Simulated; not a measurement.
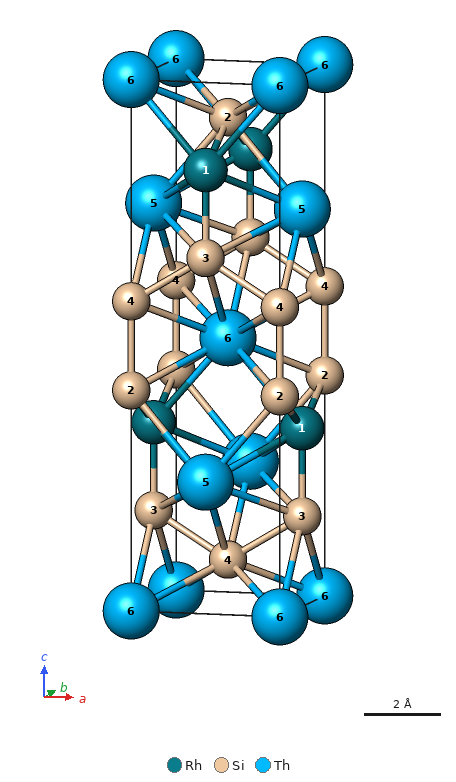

Fig. 1: The starting structure (ball-and-stick view of the cell 2 times as large as that of the calculation, set on its symmetry axes, seen slightly off an axis; atoms are numbered from 1 in the order of the input).

## Geometry relaxation, with input and output: Th$_{2}$RhSi$_{3}$ (part 1 of 2)

Th$_{2}$RhSi$_{3}$ (6 atoms in the cell), computed with DFT PBE, scalar-relativistic, plane waves, PAW, no spin polarisation.

The structure derives from a Materials Project entry. It belongs to a series of runs on one base structure; here: volume 20.588 Å³/atom. Figures and captions count atoms from 1; the log counts them from 0 in places.

### Output
```
basis.fft_grid_basis auto: the FFT boxes are laid along the combinations [[1, 0, 1], [0, 1, 1], [0, 0, 1]] of the cell's own vectors, 4.235, 4.104 and 7.695 Å long. The dense box has 30×30×54 points. Along the cell's own vectors, as sized, it would have 54×54×54, 3.24 times as many. Of the 4 symmetry operations that the crystal satisfies within crystal.symmetry.tolerance (time reversal apart; of a slab, those that keep its plane) the dense box along the cell's own vectors carries 4, and the one as laid loses 3 of those. basis.fft_grid_basis: typed keeps the cell's own vectors: state it where this run's energies or levels are differenced outside the engine with another run's, or held beside a run that keeps those vectors.
Engine: dft, aarch64-unknown-linux-gnu
Pseudopotentials: kind: paw
Pseudopotential: Rh, paw, valence charge 17, recommended cutoff 420 eV (normal), Rh.paw
Pseudopotential: Si, paw, valence charge 4, recommended cutoff 420 eV (normal), Si.paw
Pseudopotential: Th, paw, valence charge 12, recommended cutoff 420 eV (normal), Th.paw
Functional definition: PBE
  parameter kappa = 0.804
  parameter beta = 0.06672455060314922
  exchange = pbe_x(kappa = kappa, mu = beta*pi^2/3)
  correlation = pbe_c(beta = beta)
Crystal: 6 atoms, lattice volume = 123.528 Å³
Basis set: ecut = 420 eV, 2411 PW (Γ), FFT grids on a1+a3, a2+a3, a3, exchange–correlation on 60×60×108 points (8 copies of the dense FFT grid, shifted against one another)
Bands: 33, of which v1, the nominal top of the filled ones, is band 27 counted from 1 (26 counted from 0)
Symmetry: 4 space group operations
Space group: Imm2 (ITA 44), of the structure as read, at distance tolerance 5.0e-5 Å
k-points: 46 of 216 (time reversal used)
Non-local potential: Rh, projectors of the file, l = 0: 3, l = 1: 2, l = 2: 2, l = 3: 1
Non-local potential: Si, projectors of the file, l = 0: 2, l = 1: 2, l = 2: 2
Non-local potential: Th, projectors of the file, l = 0: 3, l = 1: 2, l = 2: 2, l = 3: 3
PAW form: soft (Blöchl's): semilocal exchange-correlation on the pseudo side does not see the compensation charge
PAW one-centre angular grid: Rh, 590 points (default); XC on 64 Gauss nodes
PAW one-centre angular grid: Si, 110 points (default); XC on 64 Gauss nodes
PAW one-centre angular grid: Th, 590 points (default); XC on 64 Gauss nodes
Initial density: superposition of atomic densities (neutral atoms: chi_scale 0, normalization atom), corrected by the library's trained network
Initial wavefunctions: pseudopotential atomic-orbital guess
Functional: x = pbe(κ = 0.804, μ = 0.2195149727645171), c = pbe(β = 0.06672455060314922)
SCF iter   1: F=—  HF=-34783.181750 eV  |F-HF|=—  |Δ(HF+E_count)|=         —  Δρ=4.60e-3  dr2=3.35e-2  ethr=1.77e-3  ⟨swp⟩=6.4  Hψ=6820  notcnv=0
preconditioner: auto → Kerker (q_TF=auto, 2.369 Å⁻¹)  [metal: Δε(μ)=0.050 eV  Ē_g=9.104 eV  σ=0.050 eV  W_gap=0.46  n_scr=32 (ndim 8)  ℏωp=21.4 eV  f_vac=0.000  D(μ)=1.97/eV (n_scr^D=10)]
SCF iter   2: F=—  HF=-34783.181147 eV  |F-HF|=—  |Δ(HF+E_count)|=   6.03e-4  Δρ=2.67e-3  dr2=9.10e-3  ethr=6.32e-5  ⟨swp⟩=2.1  Hψ=2127  notcnv=0  defer=25
SCF iter   3: F=—  HF=-34783.180460 eV  |F-HF|=—  |Δ(HF+E_count)|=   6.87e-4  Δρ=9.18e-4  dr2=1.40e-3  ethr=1.72e-5  ⟨swp⟩=2.0  Hψ=1991  notcnv=0  defer=25
SCF iter   4: F=—  HF=-34783.180333 eV  |F-HF|=—  |Δ(HF+E_count)|=   1.28e-4  Δρ=2.13e-4  dr2=8.56e-5  ethr=2.65e-6  ⟨swp⟩=2.5  Hψ=2184  notcnv=0  defer=25
SCF iter   5: F=—  HF=-34783.180327 eV  |F-HF|=—  |Δ(HF+E_count)|=   5.97e-6  Δρ=5.00e-5  dr2=4.21e-6  ethr=1.62e-7  ⟨swp⟩=2.1  Hψ=2044  notcnv=0  defer=34
SCF iter   6: F=—  HF=-34783.180327 eV  |F-HF|=—  |Δ(HF+E_count)|=   3.66e-9  Δρ=1.67e-5  dr2=7.17e-7  ethr=7.95e-9  ⟨swp⟩=2.3  Hψ=2230  notcnv=0  defer=37
SCF iter   7: F=-34783.180327 eV  HF=-34783.180327 eV  |F-HF|=1.74e-8  |Δ(HF+E_count)|=   4.38e-8  Δρ=2.64e-6  dr2=2.38e-8  ethr=1.89e-10  ⟨swp⟩=10.6  Hψ=7291  notcnv=0
SCF 1 converged in 7 iterations: F = -34783.180327 eV  dr2 = 2.38e-8
  greatest PAW one-centre occupation: 1.000 electrons in one spin orbital (limit 2), on the Rh atom at site 0 (counted from 0), in its partial waves of l = 0
relax step   1: F+E_penalty+E_count = -34783.18032651 eV  Δ(F+E_penalty+E_count) = +0.000e0 eV  max|allowed force component| = 1.024e-1 eV/Å  Δτ_max = 0.0000 Å  P = +0.187 GPa  Ω = 123.528 Å³  fix = [volume]  reactions: volume +0.187 GPa  (7 SCF iters, dr2 threshold 1.00e-7 eV, accepted)
Basis set: ecut = 420 eV, 2403 PW (Γ), FFT grids on a1+a3, a2+a3, a3, exchange–correlation on 60×60×108 points (8 copies of the dense FFT grid, shifted against one another)
Initial density: handed on by an earlier stage of this run
Initial wavefunctions: those handed on with the density
iter 1 solved again at ethr=4.19e-5 eV; its pass at ethr=3.10e-3 eV (dr2=2.22e-2 eV) is discarded
SCF iter   1: F=—  HF=-34783.183497 eV  |F-HF|=—  |Δ(HF+E_count)|=         —  Δρ=1.70e-3  dr2=2.24e-2  ethr=4.19e-5  ⟨swp⟩=1.0  Hψ=9605  notcnv=0
preconditioner: auto → Kerker (q_TF=auto, 2.369 Å⁻¹)  [metal: Δε(μ)=0.030 eV  Ē_g=9.093 eV  σ=0.050 eV  W_gap=0.32  n_scr=32 (ndim 8)  ℏωp=21.4 eV  f_vac=0.000  D(μ)=2.02/eV (n_scr^D=10)]
SCF iter   2: F=—  HF=-34783.181608 eV  |F-HF|=—  |Δ(HF+E_count)|=   1.89e-3  Δρ=9.45e-4  dr2=8.30e-3  ethr=4.19e-5  ⟨swp⟩=1.0  Hψ=1518  notcnv=0
SCF iter   3: F=—  HF=-34783.180424 eV  |F-HF|=—  |Δ(HF+E_count)|=   1.18e-3  Δρ=1.88e-4  dr2=1.16e-4  ethr=1.57e-5  ⟨swp⟩=2.5  Hψ=2071  notcnv=0
SCF iter   4: F=—  HF=-34783.180413 eV  |F-HF|=—  |Δ(HF+E_count)|=   1.06e-5  Δρ=7.90e-5  dr2=1.03e-5  ethr=2.18e-7  ⟨swp⟩=2.5  Hψ=2055  notcnv=0
SCF iter   5: F=—  HF=-34783.180412 eV  |F-HF|=—  |Δ(HF+E_count)|=   1.48e-6  Δρ=2.11e-5  dr2=7.67e-7  ethr=1.94e-8  ⟨swp⟩=2.1  Hψ=2122  notcnv=0
SCF iter   6: F=-34783.180412 eV  HF=-34783.180412 eV  |F-HF|=2.45e-8  |Δ(HF+E_count)|=   8.33e-8  Δρ=5.04e-6  dr2=4.34e-8  ethr=1.13e-9  ⟨swp⟩=8.9  Hψ=7127  notcnv=0
SCF 2 converged in 6 iterations: F = -34783.180412 eV  dr2 = 4.34e-8
relax step   2: F+E_penalty+E_count = -34783.18041160 eV  Δ(F+E_penalty+E_count) = -8.509e-5 eV  max|allowed force component| = 1.200e-1 eV/Å  Δτ_max = 0.0198 Å  P = +0.011 GPa  Ω = 123.528 Å³  energy of the carried Pulay correction = +1.754e-17 eV  fix = [volume]  reactions: volume +0.011 GPa  (6 SCF iters, dr2 threshold 6.00e-7 eV, accepted)
iter 1 solved again at ethr=1.71e-5 eV; its pass at ethr=3.10e-3 eV (dr2=9.06e-3 eV) is discarded
SCF iter   1: F=—  HF=-34783.183444 eV  |F-HF|=—  |Δ(HF+E_count)|=         —  Δρ=1.09e-3  dr2=9.31e-3  ethr=1.71e-5  ⟨swp⟩=1.2  Hψ=8380  notcnv=0
preconditioner: auto → Kerker (q_TF=auto, 2.369 Å⁻¹)  [metal: Δε(μ)=0.049 eV  Ē_g=9.107 eV  σ=0.050 eV  W_gap=0.48  n_scr=32 (ndim 8)  ℏωp=21.4 eV  f_vac=0.000  D(μ)=2.05/eV (n_scr^D=10)]
SCF iter   2: F=—  HF=-34783.182693 eV  |F-HF|=—  |Δ(HF+E_count)|=   7.51e-4  Δρ=6.17e-4  dr2=3.77e-3  ethr=1.71e-5  ⟨swp⟩=1.0  Hψ=1518  notcnv=0
SCF iter   3: F=—  HF=-34783.182156 eV  |F-HF|=—  |Δ(HF+E_count)|=   5.37e-4  Δρ=1.46e-4  dr2=3.11e-5  ethr=7.12e-6  ⟨swp⟩=2.5  Hψ=2117  notcnv=0
SCF iter   4: F=—  HF=-34783.182161 eV  |F-HF|=—  |Δ(HF+E_count)|=   4.43e-6  Δρ=5.42e-5  dr2=4.99e-6  ethr=5.88e-8  ⟨swp⟩=2.2  Hψ=2116  notcnv=0
SCF iter   5: F=—  HF=-34783.182160 eV  |F-HF|=—  |Δ(HF+E_count)|=   7.78e-7  Δρ=1.83e-5  dr2=8.34e-7  ethr=9.41e-9  ⟨swp⟩=2.0  Hψ=2051  notcnv=0
SCF iter   6: F=-34783.182160 eV  HF=-34783.182160 eV  |F-HF|=9.79e-8  |Δ(HF+E_count)|=   1.11e-7  Δρ=8.39e-6  dr2=1.22e-7  ethr=1.13e-9  ⟨swp⟩=8.5  Hψ=6921  notcnv=0
SCF 3 converged in 6 iterations: F = -34783.182160 eV  dr2 = 1.22e-7
relax step   3: F+E_penalty+E_count = -34783.18215974 eV  Δ(F+E_penalty+E_count) = -1.748e-3 eV  max|allowed force component| = 3.877e-2 eV/Å  Δτ_max = 0.0129 Å  P = +0.068 GPa  Ω = 123.528 Å³  energy of the carried Pulay correction = +1.754e-17 eV  fix = [volume]  reactions: volume +0.068 GPa  (6 SCF iters, dr2 threshold 6.00e-7 eV, accepted)
Initial wavefunctions: pseudopotential atomic-orbital guess (no wavefunctions were taken with the density)
iter 1 solved again at ethr=2.17e-6 eV; its pass at ethr=3.10e-3 eV (dr2=1.15e-3 eV) is discarded
SCF iter   1: F=—  HF=-34783.182149 eV  |F-HF|=—  |Δ(HF+E_count)|=         —  Δρ=3.23e-5  dr2=1.55e-7  ethr=2.17e-6  ⟨swp⟩=3.0  Hψ=10597  notcnv=0
eigensolver tolerance schedule: the retry pair's looser diagonalisation over-reported the residual by 7432.78 of it (diagonalisation noise at an unbounded share of the residual, at the tolerance the schedule requests for it); recorded, not acted on — ethr = c·dr2/N_el stays at c = 1.0e-1
preconditioner: auto → Kerker (q_TF=auto, 2.369 Å⁻¹)  [metal: Δε(μ)=0.048 eV  Ē_g=9.105 eV  σ=0.050 eV  W_gap=0.46  n_scr=32 (ndim 8)  ℏωp=21.4 eV  f_vac=0.000  D(μ)=1.96/eV (n_scr^D=10)]
SCF iter   2: F=—  HF=-34783.182161 eV  |F-HF|=—  |Δ(HF+E_count)|=   1.16e-5  Δρ=1.62e-5  dr2=2.91e-8  ethr=2.92e-10  ⟨swp⟩=3.2  Hψ=3760  notcnv=0
iter 3 did not close the SCF: its close was put off for the readings that it lacked (scf_convergence_deferred on its scf_iter line)
SCF iter   3: F=-34783.182162 eV  HF=-34783.182162 eV  |F-HF|=1.41e-8  |Δ(HF+E_count)|=   1.09e-6  Δρ=2.05e-6  dr2=2.16e-9  ethr=5.49e-11  ⟨swp⟩=2.4  Hψ=2235  notcnv=0
iter 4 did not close the SCF: its close was put off for the readings that it lacked (scf_convergence_deferred on its scf_iter line)
SCF iter   4: F=-34783.182162 eV  HF=-34783.182162 eV  |F-HF|=1.09e-10  |Δ(HF+E_count)|=   1.52e-8  Δρ=4.37e-7  dr2=2.43e-10  ethr=4.07e-12  ⟨swp⟩=2.5  Hψ=2112  notcnv=0
iter 5 did not close the SCF: its close was put off for the readings that it lacked (scf_convergence_deferred on its scf_iter line)
SCF iter   5: F=-34783.182162 eV  HF=-34783.182162 eV  |F-HF|=0.00e0  |Δ(HF+E_count)|=  1.89e-10  Δρ=1.18e-7  dr2=1.29e-11  ethr=1.00e-12  ⟨swp⟩=2.3  Hψ=2163  notcnv=0
SCF iter   6: F=-34783.182162 eV  HF=-34783.182162 eV  |F-HF|=7.28e-12  |Δ(HF+E_count)|=  7.28e-12  Δρ=3.11e-8  dr2=2.49e-12  ethr=1.00e-12  ⟨swp⟩=3.0  Hψ=3987  notcnv=0
SCF 4 converged in 6 iterations: F = -34783.182162 eV  dr2 = 2.49e-12
relax step   4: F+E_penalty+E_count = -34783.18216205 eV  Δ(F+E_penalty+E_count) = -2.311e-6 eV  max|allowed force component| = 3.872e-2 eV/Å  Δτ_max = 0.0000 Å  P = +0.069 GPa  Ω = 123.528 Å³  fix = [volume]  reactions: volume +0.069 GPa  stress off target by 8.22e-2 GPa on what of the cell is left free  SCF on the basis re-selected at this cell (its energy is not comparable with the rows above)  (6 SCF iters)
```

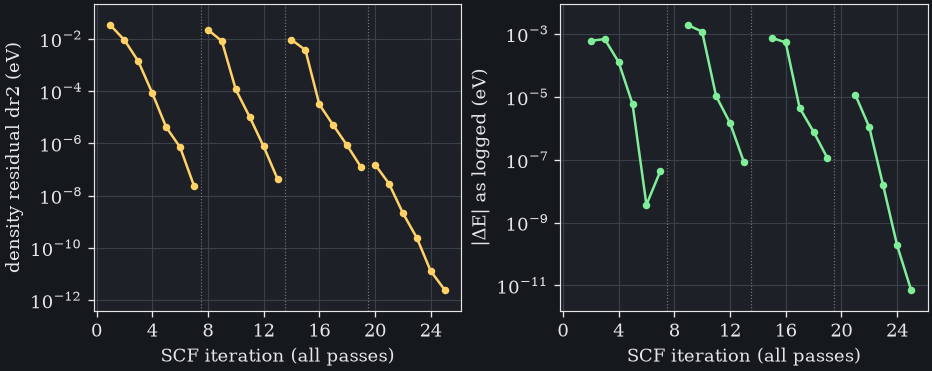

Fig. 2: Convergence of the self-consistent field: density residual dr2 and size of the energy change against the SCF iteration. The dotted lines part the SCF passes of the relaxation: geometry steps, rejected trials and re-solves on a re-selected basis. The passes take 7, 6, 6 and 6 iterations.

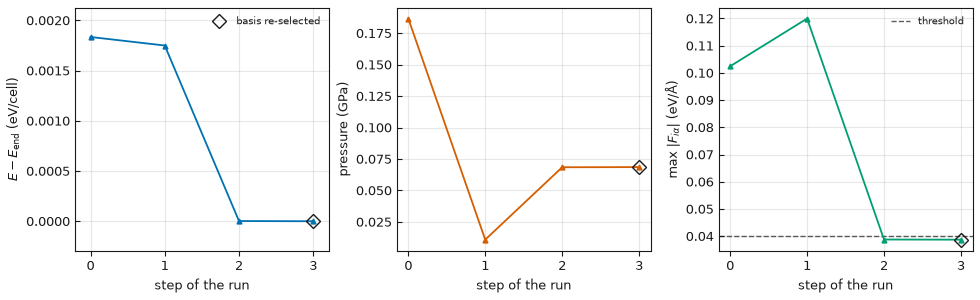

Fig. 3: Progress of the relaxation, step by step (the first geometry is step 0 here and step 1 in the log). The energy falls by 1.8 meV per cell of the calculation in 2 geometry steps. Largest force component: 0.1 eV/Å at the start, 0.039 eV/Å at the end. The pressure goes from 0.19 to 0.07 GPa. The largest move relative to the cell is that of Th6, 0.007 Å. Largest moves by element: Th 0.007 Å, Si 0.005 Å, Rh 0.002 Å. Among the contacts that change: Si2–Th5 3.141 → 3.150 Å, Rh1–Th6 3.113 → 3.121 Å, Rh1–Si3 2.354 → 2.362 Å, Si4–Th6 3.174 → 3.168 Å. The space group stays Imm2 (No. 44). A last SCF at the same geometry on a re-selected plane-wave basis shifts the energy by next to nothing (0.0 meV per cell of the calculation). (Atoms are counted from 1 in the order of the input.)

Run time: the PBE fixed-volume relaxation behind this (6 atoms in its input) took 14 s on 8 threads of Arm Neoverse V1, with a peak memory of 0.62 GiB. Command: `dft run input.yaml --threads 8 --pin off --max-ram 12288MiB --backend cpu --events-out ev --progress --plain --runs-dir out`. The host was shared with other jobs. The program was a development build.
